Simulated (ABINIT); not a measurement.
System: BiClO, space group P4/nmm (No. 129).

Input of the run:
```
# Datasets
ndtset 3

# Pseudopotentials
pp_dirpath "./"
pseudos "Bi.upf, Cl.upf, O.upf"

# Structure
acell 7.3425497545 7.3425497545 13.8874083173
rprim
     1.0000000000     0.0000000000     0.0000000000
     0.0000000000     1.0000000000     0.0000000000
     0.0000000000     0.0000000000     1.0000000000
ntypat 3
znucl 83 17 8
natom 6
typat 1 1 2 2 3 3
xred
            0.0            1/2   0.6709600000
            1/2            0.0   0.3290400000
            1/2            0.0   0.8528000000
            0.0            1/2   0.1472000000
            1/2            1/2            1/2
            0.0            0.0            1/2

# Plane-wave basis
ecut 35.0

# k points
ngkpt 6 6 4
nshiftk 1
shiftk 0.5 0.5 0.5

# Exchange and correlation
ixc 7

# Bands and occupations
nband 28
occopt 1

# SCF cycle
nstep 80
diemac 6.0

# Output
prteig 0
prtebands 0
prtwf 0
prtden 0
prtpot 0

# Dataset 1: ground state
kptopt1 1
tolvrs1 1.0e-15
prtwf1 1

# Dataset 2: derivatives of the wave functions by k
iscf2 -3
rfelfd2 2
rfdir2 1 1 1
getwfk2 1
kptopt2 2
nqpt2 1
qpt2 0.0 0.0 0.0
tolwfr2 1.0e-18
prtwf2 1

# Dataset 3: response at q = 0 to electric field
rfelfd3 3
rfdir3 1 1 1
getwfk3 1
getddk3 2
kptopt3 2
nqpt3 1
qpt3 0.0 0.0 0.0
tolvrs3 1.0e-9
```

Run as:
```bash
mpirun --bind-to none -np 4 abinit run.abi > log 2>&1
mrgddb < mrgddb.in > mrgddb.log 2>&1
anaddb anaddb.abi > anaddb.log 2>&1
```

Method: Born effective charges by linear response at the zone centre, in units of the proton charge, Cartesian axes of the given cell; plane-wave DFT, no spin polarisation (ABINIT 10.8.3). Level: LDA.

- k mesh: 6×6×4
- occupations: fixed
- potentials: PseudoDojo NC SR LDA v0.4.1 standard
- wave cutoff: 952.4 eV
- program settings: cutoff over hint 0.83

Predict the mean Born effective charge of each atom. The cases: Bi 1; Bi 2; Cl 1; Cl 2; O 1; O 2.

Bi 1 and Bi 2 share the largest size, 4.78 e, and the charges add up to 0.00 e. Bi 1 and Bi 2 are equally anisotropic; for Bi 1: its diagonal components run from 3.59 to 5.38 e.

| atom | mean Born effective charge (e) | Born charge xx (e) | Born charge zz (e) |
| --- | --- | --- | --- |
| Bi 1 | 4.78 | 5.379 | 3.586 |
| Bi 2 | 4.78 | 5.379 | 3.586 |
| Cl 1 | −1.87 | −2.086 | −1.448 |
| Cl 2 | −1.87 | −2.086 | −1.448 |
| O 1 | −2.91 | −3.293 | −2.139 |
| O 2 | −2.91 | −3.293 | −2.139 |

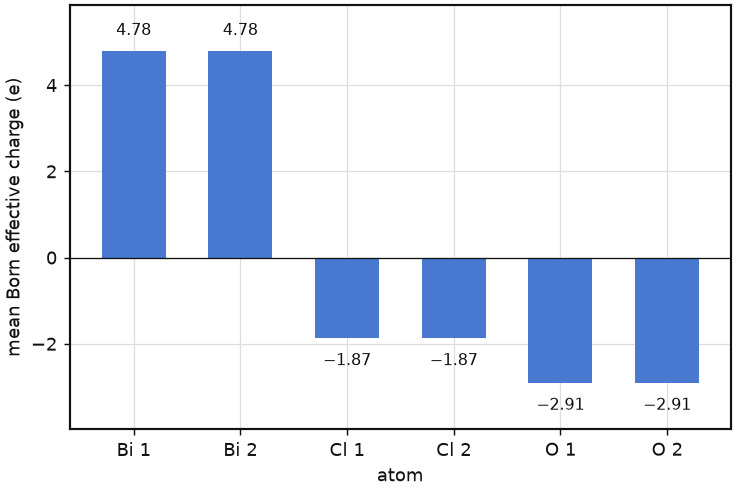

Limits of the calculation: cutoff too low for stress; shifted mesh, misses the zone centre; spin-orbit coupling left out, heavy elements; the cutoff is too low for a sound stress, which is left out.

Run time: a run of the ABINIT calculation behind this (6 atoms in its input) needed 23 min (wall time) on 4 MPI ranks of Intel Xeon Platinum 8259CL (Skylake/Cascade Lake). The host was shared, so the time is rough.
